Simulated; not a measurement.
**Sb (Pm-3m): phonons along a line and the smearing**

Does Sb (Pm-3m) have a Kohn anomaly or a soft branch that a wide smearing hides? The first relaxation steps of the session are not shown, so no cell shown is the starting entry, unless a step says so.

Calculated with an electronic-structure code; DFT PBEsol, scalar-relativistic, plane waves, PAW.

This is not the structure that Sb takes at ambient pressure and room temperature (space group No. 166); it is a model or a phase of other conditions.

## Step 1: The cell after earlier relaxation steps

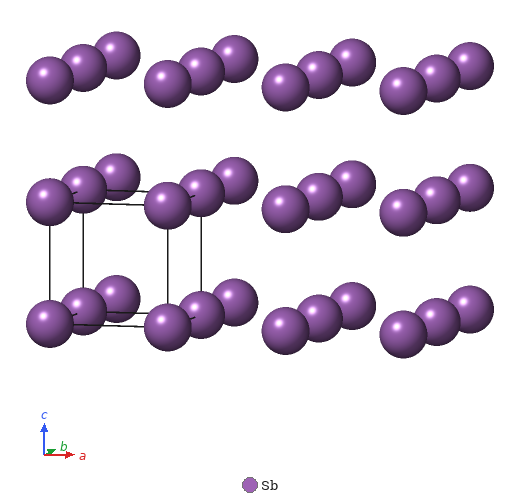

Start, viewed slightly off an axis; antimony purple. 3×2×2 cells are drawn. Some periodic images of atoms are drawn too.

## Step 2: Relaxing cell and atoms

The cell moved far, so the relaxation is started again from the new cell to confirm it. Earlier relaxation steps are not shown.

File input.yaml:

```yaml
crystal:
  lattice:
    - [3.058727093, 0.0, 0.0]
    - [0.0, 3.058727093, 0.0]
    - [0.0, 0.0, 3.058727093]
  atoms:
    - { symbol: Sb, position: [0.0, 0.0, 0.0] }
kpoints:
  mp_grid: { grid: [10, 10, 10] }
hamiltonian:
  xc: pbesol
scf:
  occupations: { method: gaussian, width: 0.1 }
output:
  forces: true
  stress: true
  eigenvalues: true
  write_density: true
  write_potential: true
  elf: true
  volumetric_format: npy
relax:
  adjacent_minimum: "off"
  f_tol: 0.005
  max_steps: 80
  cell: { stress_tol: 0.05 }
```

Command:

```bash
$ dft run input.yaml --threads 4 --pin off --max-ram 8192MiB --backend cpu --events-out ev --progress --plain --runs-dir out
```

Numbers of over 12 decimals in the logs are rounded to 6 here.

Output:

```text
[the first part of the log is left out]
  E_nonlocal   = 364.168533
  E_hartree    = 699.574204
  E_xc         = -137.684984
  E_vxc        = -96.890525  (∫ρ·V_xc dr)
  E_paw        = -4499.693246  (= ΣΔE_a)
  E_vpaw       = -494.116259  (= ΣTr[D̂ρ^β])
  E_aug_tail   = -0.000002  (compensation charges beyond the density's cutoff)
  E_ewald      = -1502.686776
  E_core_change = 0.331857  (= ΣΔE_core)
  E_smearing   = -0.001760  (= −TS)
  E_closure    = -0.000000  (closes the sum)
  Σ components = -6408.070894   (vs F -6408.070894, Δ=0.00e0)
--- Forces (eV/Å), atoms counted from 1 ---
  atom   1  Sb     0.00000000     0.00000000     0.00000000
  max |Σ_I F_I| component: 6.57e-32 eV/Å
--- Stress (GPa, compression-positive) ---
       -0.033196      -0.000000       0.000000
        0.000000      -0.033196       0.000000
        0.000000       0.000000      -0.033196
  P = ⅓ Tr σ = -0.0332 GPa (-0.332 kbar)
--- Band table (eV; the first three rows and the last of 56) ---
  k-point 0: bands = ["-18.6987", "-18.6987", "-18.4935", "-18.4935", "-18.4935", "-2.2566", "13.8360", "13.8360", "13.8360", "17.6629", "17.6629", "18.8612"]
  k-point 1: bands = ["-18.6979", "-18.6816", "-18.4985", "-18.4985", "-18.4931", "-2.1052", "12.1580", "13.9868", "13.9868", "17.7876", "18.4360", "20.1447"]
  k-point 2: bands = ["-18.6959", "-18.6366", "-18.5116", "-18.5116", "-18.4921", "-1.6584", "9.5982", "14.4166", "14.4166", "18.1602", "18.9183", "23.3148"]
  k-point 55: bands = ["-18.6035", "-18.6035", "-18.6035", "-18.4098", "-18.4098", "6.1487", "8.7849", "8.7849", "8.7849", "15.2835", "15.2835", "15.2835"]
--- Relaxed structure (1 steps of the walk, 1 accepted, 1 SCFs on fresh bases) ---
  F+E_penalty+E_count = -6408.07089433 eV   max|allowed force component| = 0.000e0 eV/Å   (the final SCF, on the basis selected at the relaxed cell)
  cell:  # Å, volume = 28.6169 Å³
    - [3.058727093, 0.0, 0.0]
    - [0.0, 3.058727093, 0.0]
    - [0.0, 0.0, 3.058727093]
  atoms:
    - { symbol: Sb, position: [0.0, 0.0, 0.0] }
```

Wall time 0.87 s (4 threads of Arm Neoverse V2, shared host); peak memory 0.3 GiB; 2.6 s of CPU time.

Little changed from the start: no atom moved by 0.005 Å and no cell edge by 0.1 %.

This step gave:

```
pressure          : -0.03320 GPa
volume per atom   : 28.62 Å³
metallic on mesh  : yes
gap on the k-mesh : 0 eV
```

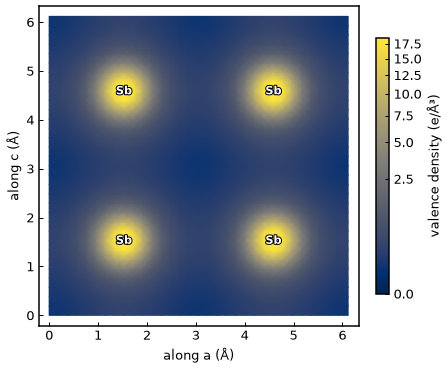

Valence density in the ac plane at fractional y = 0.000, with atoms of Sb within 0.2 Å of it. It is the smooth field of the valence electrons, not physical close to the nuclei. The map starts off the cell's origin, so that atoms lie inside it. The colour scale is stretched toward low values.

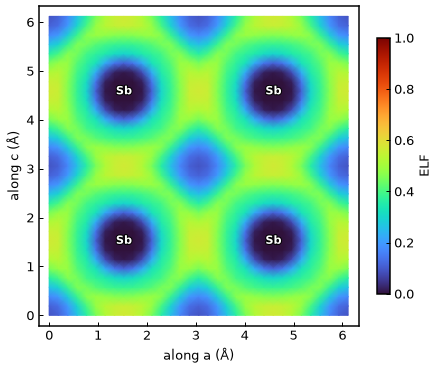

ELF in the ac plane at fractional y = 0.000, with atoms of Sb within 0.2 Å of it. It is the smooth field of the valence electrons, not physical close to the nuclei. The map starts off the cell's origin, so that atoms lie inside it.

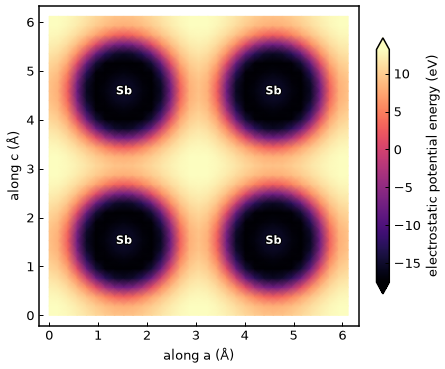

Electrostatic potential energy in the ac plane at fractional y = 0.000, with atoms of Sb within 0.2 Å of it. With pseudopotentials it is smooth inside the atoms' cores, unlike the true potential. The map starts off the cell's origin, so that atoms lie inside it.

The largest force is now zero by symmetry and the largest stress component 0.033 GPa, small enough for phonons.

## Step 3: Wavevectors along a line: Fermi–Dirac smearing of 0.1 eV

Each wavevector is solved by itself, so no interpolation smooths a dip of the branch.

input.yaml, the sections that differ from step 2:

```yaml
kpoints:
  mp_grid: { grid: [16, 16, 16] }
scf:
  occupations: { method: fermi_dirac, width: 0.1 }
output:
  eigenvalues: true
phonons:
  method: dfpt
  qpoints:
    - [0.0, 0.0625, 0.0]
    - [0.0, 0.1875, 0.0]
    - [0.0, 0.3125, 0.0]
    - [0.0, 0.4375, 0.0]
# crystal, hamiltonian: as in step 2
# relax: removed
```

Output:

```text
[...]
Crystal: 1 atoms, lattice volume = 28.617 Å³
Basis set: ecut = 420 eV, 587 PW (Γ), exchange–correlation on 48×48×48 points (8 copies of the dense FFT grid, shifted against one another)
Bands: 12, of which v1, the nominal top of the filled ones, is band 8 counted from 1 (7 counted from 0)
Symmetry: 48 space group operations
k-points: 165 of 4096
[...]
SCF iter   1: F=—  HF=-6408.066488 eV  |F-HF|=—  |Δ(HF+E_count)|=         —  Δρ=2.20e-3  dr2=9.08e-4  ethr=1.77e-3  ⟨swp⟩=5.1  Hψ=11649  notcnv=0
[...]
SCF iter   9: F=-6408.065021 eV  HF=-6408.065021 eV  |F-HF|=9.09e-12  |Δ(HF+E_count)|=  1.00e-10  Δρ=1.83e-7  dr2=7.06e-12  ethr=1.00e-12  ⟨swp⟩=5.4  Hψ=9871  notcnv=0
SCF 1 converged in 9 iterations: F = -6408.065021 eV  dr2 = 7.06e-12
[...]
NSCF: frozen V_eff on 165 k-points
[...]
DFPT response loops at q = (0, 0, 0) (fractional): preconditioner auto → Kerker (q_TF=auto, 2.450 Å⁻¹) (partly filled bands, converged f_vac=0.000); β = 1.00, the filter's whole step (`scf.mixing.beta` (0.50) is not read by the response loops under this deck's `scf.mixing.preconditioner`; to damp them name `kerker` or `kerker_dos`, under which they read `scf.mixing.beta`, and type it under 1.00, their step now; both keys bind the ground state too); Broyden in place of MSR1
[...]
SCF converged after 9 iterations
Free energy (F): -6408.065021 eV
[...]
Internal energy: -6408.050083 eV  (E = F + TS)
E sigma→0 (E₀):  -6408.057552 eV
Entropy (-TS):   -0.014938 eV (-14.938 meV/atom)
Fermi energy:    10.452618 eV
[...]
--- Band table (eV; the first three rows and the last of 165) ---
  k-point 0: bands = [... 4 lower, -18.5006, -2.2614, 13.8320, 13.8320, 13.8320, 17.6594, 17.6594, 18.8550]
  k-point 1: bands = [... 4 lower, -18.5004, -2.2021, 13.0372, 13.8914, 13.8914, 17.7081, 18.1630, 19.2947]
  k-point 2: bands = [... 4 lower, -18.5000, -2.0253, 11.5184, 14.0659, 14.0659, 17.8541, 18.5545, 20.8630]
  k-point 164: bands = [... 4 lower, -18.4176, 6.1420, 8.7801, 8.7801, 8.7801, 15.2817, 15.2817, 15.2817]
--- Phonons (Γ-DFPT): 1 representative perturbation + reference (Σ response iterations 3) ---
  ASR residual: 2.410e-5 → 0.000e0 eV/Å²; symmetrization residual: 1.637e-11 eV/Å²
  ASR residual per site (eV/Å²): 2.41e-5
  Γ frequencies (cm⁻¹): 0.00 0.00 0.00
  non-analytic LO–TO correction: not included (Born effective charges unavailable; polar crystals: no LO–TO splitting at Γ)
--- Phonons (arbitrary-q DFPT): 4 explicit q-points ---
  q = [0, 0.0625, 0] (2 solved perturbations in 2016 linear systems a pass and spin channel, the states on 1296 of 4096 k-point pairs; hermiticity 9.54e-14, symmetrization 6.13e-12): 9.27 9.27 31.54
[...]
sum rule: each row above includes the acoustic sum rule's correction from the zone centre's row sums; it moved no ω² by more than (0.23 cm⁻¹)²
```

Elapsed: 47 s, on 4 threads; peak memory 1.3 GiB; 3 min of CPU time.

Reading the cycles: dr2 is the Hartree energy of the density residual (eV), the measure of convergence; HF is the Harris–Foulkes estimate of the energy, which meets the free energy F at convergence.

Each wavevector solved by linear response. Frequency against |q| along the line:

| \|q\| along the line (Å⁻¹) | mode 1 = mode 2 (cm⁻¹) | mode 3 (cm⁻¹) |
| --- | --- | --- |
| 0.128 | 9.27 | 31.5 |
| 0.385 | 25.5 | 85.4 |
| 0.642 | 34.2 | 109 |
| 0.899 | 34.9 | 108 |

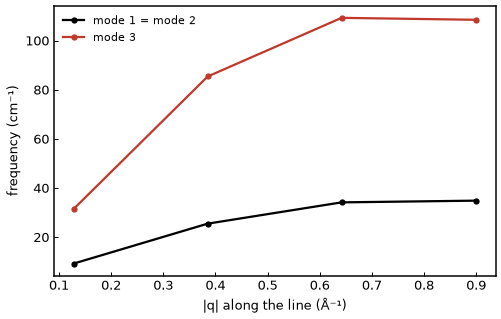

Frequency, plotted against |q| along the line.

## Step 4: Phonons along a line: Fermi–Dirac smearing of 0.25 eV

Each wavevector is solved by itself, so no interpolation smooths a dip of the branch.

Edit input.yaml of step 3 so:

```diff
@@ -12,3 +12,3 @@
 scf:
-  occupations: { method: fermi_dirac, width: 0.1 }
+  occupations: { method: fermi_dirac, width: 0.25 }
 output:
```

Wider smearing eases the sum over k-points of a metal but moves the result away from its zero-temperature value.

Output:

```text
band count auto-derived: 13 (N_el = 15.0; filled up to band 8; 12 by the electrons, moments and atoms)
[...]
Crystal: 1 atoms, lattice volume = 28.617 Å³
Basis set: ecut = 420 eV, 587 PW (Γ), exchange–correlation on 48×48×48 points (8 copies of the dense FFT grid, shifted against one another)
Bands: 13, of which v1, the nominal top of the filled ones, is band 8 counted from 1 (7 counted from 0)
[... 1 set-up line as in the run before ...]
k-points: 165 of 4096
[...]
SCF iter   1: F=—  HF=-6408.109263 eV  |F-HF|=—  |Δ(HF+E_count)|=         —  Δρ=2.24e-3  dr2=8.81e-4  ethr=1.77e-3  ⟨swp⟩=5.1  Hψ=11751  notcnv=0
[...]
SCF iter   9: F=-6408.107878 eV  HF=-6408.107878 eV  |F-HF|=5.46e-12  |Δ(HF+E_count)|=  4.46e-11  Δρ=1.29e-7  dr2=2.90e-12  ethr=1.00e-12  ⟨swp⟩=6.7  Hψ=9564  notcnv=0
SCF 1 converged in 9 iterations: F = -6408.107878 eV  dr2 = 2.90e-12
[...]
WARN: eigensolver did not converge in 2 slots of this pass, the one above among them; of largest residual over every band (k=1): 1 band(s) unlocked (lowest unlocked band 12, counted from 0; max residual 4.55e-4 eV among the unlocked bands, 4.55e-4 eV over every band); of lowest unlocked band (k=1): band 12
[...]
SCF converged after 9 iterations
Free energy (F): -6408.107878 eV
[...]
Internal energy: -6408.004284 eV  (E = F + TS)
E sigma→0 (E₀):  -6408.056081 eV
Entropy (-TS):   -0.103594 eV (-103.594 meV/atom)
Fermi energy:    10.461313 eV
[...]
--- Band table (eV; the first three rows and the last of 165) ---
  k-point 0: bands = [... 4 lower, -18.4968, -2.2607, 13.8327, 13.8327, 13.8327, 17.6597, 17.6597, 18.8548, ... 1 higher]
  k-point 1: bands = [... 4 lower, -18.4966, -2.2015, 13.0378, 13.8920, 13.8920, 17.7085, 18.1633, 19.2946, ... 1 higher]
  k-point 2: bands = [... 4 lower, -18.4962, -2.0247, 11.5189, 14.0666, 14.0666, 17.8545, 18.5546, 20.8632, ... 1 higher]
  k-point 164: bands = [... 4 lower, -18.4139, 6.1433, 8.7807, 8.7807, 8.7807, 15.2817, 15.2817, 15.2817, ... 1 higher]
[...]
ASR residual: 8.588e-5 → 0.000e0 eV/Å²; symmetrization residual: 1.395e-11 eV/Å²
  ASR residual per site (eV/Å²): 8.59e-5
  Γ frequencies (cm⁻¹): 0.00 0.00 0.00
[...]
--- Phonons (arbitrary-q DFPT): 4 explicit q-points ---
[...]
```

Elapsed: 49 s, on 4 threads; peak memory 1.3 GiB.

Each wavevector solved by linear response. Table of frequency by |q| along the line:

| \|q\| along the line (Å⁻¹) | mode 1 = mode 2 (cm⁻¹) | mode 3 (cm⁻¹) |
| --- | --- | --- |
| 0.128 | 8.43 | 31.2 |
| 0.385 | 23.9 | 85.1 |
| 0.642 | 32.9 | 111 |
| 0.899 | 33.6 | 105 |

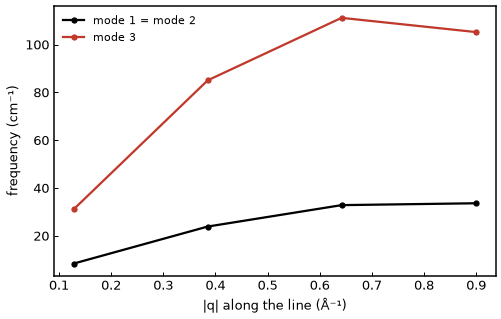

Frequency, plotted against |q| along the line.

Against step 3 (now smearing width 0.25 eV), the free energy moves by -42.9 meV an atom.

## Step 5: Wavevectors along a line: Fermi–Dirac smearing of 0.04 eV

Each wavevector is solved by itself, so no interpolation smooths a dip of the branch.

Edit input.yaml of step 4 so:

```diff
@@ -12,3 +12,3 @@
 scf:
-  occupations: { method: fermi_dirac, width: 0.25 }
+  occupations: { method: fermi_dirac, width: 0.04 }
 output:
```

Narrower smearing comes nearer the zero-temperature value but asks more of the mesh.

Output:

```text
[...]
Crystal: 1 atoms, lattice volume = 28.617 Å³
Basis set: ecut = 420 eV, 587 PW (Γ), exchange–correlation on 48×48×48 points (8 copies of the dense FFT grid, shifted against one another)
Bands: 12, of which v1, the nominal top of the filled ones, is band 8 counted from 1 (7 counted from 0)
[... 1 set-up line as in the run before ...]
k-points: 165 of 4096
[...]
SCF iter   1: F=—  HF=-6408.061122 eV  |F-HF|=—  |Δ(HF+E_count)|=         —  Δρ=2.19e-3  dr2=9.30e-4  ethr=1.77e-3  ⟨swp⟩=5.9  Hψ=11819  notcnv=0
[...]
SCF iter   9: F=-6408.059531 eV  HF=-6408.059531 eV  |F-HF|=8.19e-12  |Δ(HF+E_count)|=  9.46e-11  Δρ=1.77e-7  dr2=6.78e-12  ethr=1.00e-12  ⟨swp⟩=5.7  Hψ=9733  notcnv=0
SCF 1 converged in 9 iterations: F = -6408.059531 eV  dr2 = 6.78e-12
[...]
SCF converged after 9 iterations
Free energy (F): -6408.059531 eV
[...]
Internal energy: -6408.058009 eV  (E = F + TS)
E sigma→0 (E₀):  -6408.058770 eV
Entropy (-TS):   -0.001522 eV (-1.522 meV/atom)
Fermi energy:    10.446016 eV
[...]
--- Band table (eV; the first three rows and the last of 165) ---
  k-point 0: bands = [... 4 lower, -18.5021, -2.2617, 13.8317, 13.8317, 13.8317, 17.6592, 17.6592, 18.8551]
  k-point 1: bands = [... 4 lower, -18.5019, -2.2024, 13.0369, 13.8911, 13.8911, 17.7079, 18.1629, 19.2947]
  k-point 2: bands = [... 4 lower, -18.5014, -2.0256, 11.5182, 14.0656, 14.0656, 17.8540, 18.5544, 20.8629]
  k-point 164: bands = [... 4 lower, -18.4190, 6.1413, 8.7798, 8.7798, 8.7798, 15.2817, 15.2817, 15.2817]
[...]
ASR residual: 2.833e-6 → 0.000e0 eV/Å²; symmetrization residual: 5.639e-11 eV/Å²
  ASR residual per site (eV/Å²): 2.83e-6
  Γ frequencies (cm⁻¹): 0.00 0.00 0.00
[...]
--- Phonons (arbitrary-q DFPT): 4 explicit q-points ---
[...]
```

Elapsed: 47 s, on 4 threads; peak memory 1.2 GiB; 3 min of CPU time.

Each wavevector solved by linear response. The frequency by |q| along the line:

```csv
|q| along the line (Å⁻¹),mode 1 = mode 2 (cm⁻¹),mode 3 (cm⁻¹)
0.128,9.68,32.8
0.385,26.0,87.2
0.642,34.6,108
0.899,35.5,112
```

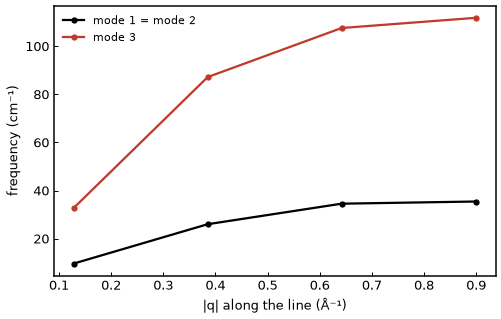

Frequency, plotted against |q| along the line.

Against step 3 (now smearing width 0.04 eV), the free energy moves by +5.5 meV an atom.

## Step 6: Phonons along a line: Methfessel–Paxton smearing of 0.2 eV

Each wavevector is solved by itself, so no interpolation smooths a dip of the branch.

Edit input.yaml of step 5 so:

```diff
@@ -12,3 +12,3 @@
 scf:
-  occupations: { method: fermi_dirac, width: 0.04 }
+  occupations: { method: methfessel_paxton, width: 0.2 }
 output:
```

Output:

```text
[...]
Crystal: 1 atoms, lattice volume = 28.617 Å³
Basis set: ecut = 420 eV, 587 PW (Γ), exchange–correlation on 48×48×48 points (8 copies of the dense FFT grid, shifted against one another)
Bands: 12, of which v1, the nominal top of the filled ones, is band 8 counted from 1 (7 counted from 0)
[... 1 set-up line as in the run before ...]
k-points: 165 of 4096
[...]
SCF iter   1: F=—  HF=-6408.059496 eV  |F-HF|=—  |Δ(HF+E_count)|=         —  Δρ=2.18e-3  dr2=9.19e-4  ethr=1.77e-3  ⟨swp⟩=5.1  Hψ=11278  notcnv=0
[...]
SCF iter   9: F=-6408.058005 eV  HF=-6408.058005 eV  |F-HF|=1.00e-11  |Δ(HF+E_count)|=  9.28e-11  S|Δr|=    0.00e0  Δρ=1.79e-7  dr2=6.95e-12  ethr=1.00e-12  ⟨swp⟩=5.8  Hψ=9970  notcnv=0
SCF 1 converged in 9 iterations: F = -6408.058005 eV  dr2 = 6.95e-12
[...]
SCF converged after 9 iterations
Stability not checked: this state was not tested for a lower state beside it, because cold or Methfessel-Paxton smearing, or corrected tetrahedra, fill the levels in a way that the test cannot read (fill_not_monotonic; see scf.lower_state_search)
Free energy (F): -6408.058005 eV
[...]
Internal energy: -6408.060214 eV  (E = F + TS)
E sigma→0 (E₀):  -6408.058557 eV
Entropy (-TS):   0.002209 eV (2.209 meV/atom)
Fermi energy:    10.446794 eV
[...]
--- Band table (eV; the first three rows and the last of 165) ---
  k-point 0: bands = [... 4 lower, -18.5020, -2.2616, 13.8318, 13.8318, 13.8318, 17.6592, 17.6592, 18.8552]
  k-point 1: bands = [... 4 lower, -18.5018, -2.2024, 13.0370, 13.8911, 13.8911, 17.7080, 18.1629, 19.2948]
  k-point 2: bands = [... 4 lower, -18.5013, -2.0255, 11.5182, 14.0656, 14.0656, 17.8540, 18.5545, 20.8630]
  k-point 164: bands = [... 4 lower, -18.4189, 6.1414, 8.7799, 8.7799, 8.7799, 15.2817, 15.2817, 15.2817]
[...]
ASR residual: 7.664e-6 → 0.000e0 eV/Å²; symmetrization residual: 5.457e-12 eV/Å²
  ASR residual per site (eV/Å²): 7.66e-6
  Γ frequencies (cm⁻¹): 0.00 0.00 0.00
[...]
--- Phonons (arbitrary-q DFPT): 4 explicit q-points ---
[...]
```

Run time: 48 s. Hardware: 4 threads; peak memory 1.3 GiB; 3 min of CPU time.

Each wavevector solved by linear response. Frequency against |q| along the line:

```
|q| along the line (Å⁻¹)  mode 1 = mode 2 (cm⁻¹)  mode 3 (cm⁻¹)
                   0.128                    9.71           32.5
                   0.385                    26.1           86.7
                   0.642                    34.7            108
                   0.899                    35.6            112
```

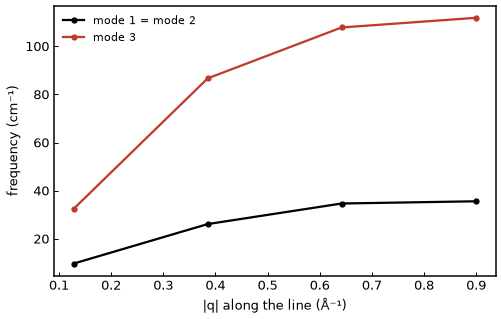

Frequency, plotted against |q| along the line.

Against step 3 (now occupations Methfessel-Paxton and smearing width 0.2 eV), the free energy moves by +7.0 meV an atom.

## Step 7: The lowest branch at each setting

Table of lowest frequency by |q| along the line:

```csv
|q| along the line (Å⁻¹),"fermi dirac 0.1 eV, k 16x16x16 (cm⁻¹)","fermi dirac 0.25 eV, k 16x16x16 (cm⁻¹)","fermi dirac 0.04 eV, k 16x16x16 (cm⁻¹)","methfessel paxton 0.2 eV, k 16x16x16 (cm⁻¹)"
0.128,9.27,8.43,9.68,9.71
0.385,25.5,23.9,26.0,26.1
0.642,34.2,32.9,34.6,34.7
0.899,34.9,33.6,35.5,35.6
```

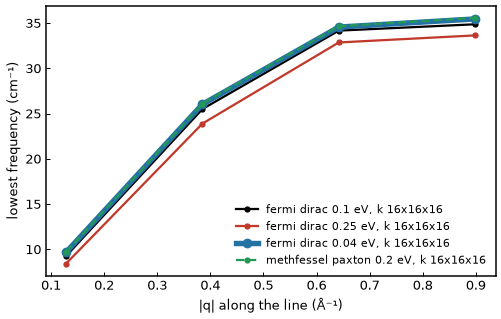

Lowest frequency against |q| along the line.

## Step 8: What came out

```
phonon run of the rows without a label of their own              : PBEsol, k 16×16×16
lowest branch at the last solved point, Fermi–Dirac 0.1 eV       : 34.9 cm⁻¹ at |q| = 0.899 Å⁻¹
lowest branch at the last solved point, Fermi–Dirac 0.25 eV      : 33.6 cm⁻¹ at |q| = 0.899 Å⁻¹
lowest branch at the last solved point, Fermi–Dirac 0.04 eV      : 35.5 cm⁻¹ at |q| = 0.899 Å⁻¹
lowest branch at the last solved point, Methfessel–Paxton 0.2 eV : 35.6 cm⁻¹ at |q| = 0.899 Å⁻¹
```

**Reading.** No branch softens by more than 4 % of the top frequency as the smearing narrows, so no anomaly that hangs on the smearing shows at these points. The line holds 4 wavevectors, so a narrow dip between them would be missed. Between Fermi–Dirac 0.25 eV and Fermi–Dirac 0.04 eV the largest change, with modes counted by rank of frequency, is in mode 3 at |q| = 0.899 Å⁻¹, from 105 to 112 cm⁻¹. Where branches cross, a count by rank can hide a softening. At the narrowest width the k mesh may not resolve the Fermi surface, so part of the change can be mesh noise.

[Logs are printed without paths, hosts, clocks, repeated set-up lines and the standing remarks that a program may print on its own settings, such as how far it seeks lower states.]

[Hosts, paths, dates, database ids (printed as entryN), source tags and the programs' standing remarks are cut or masked in the printed files.]
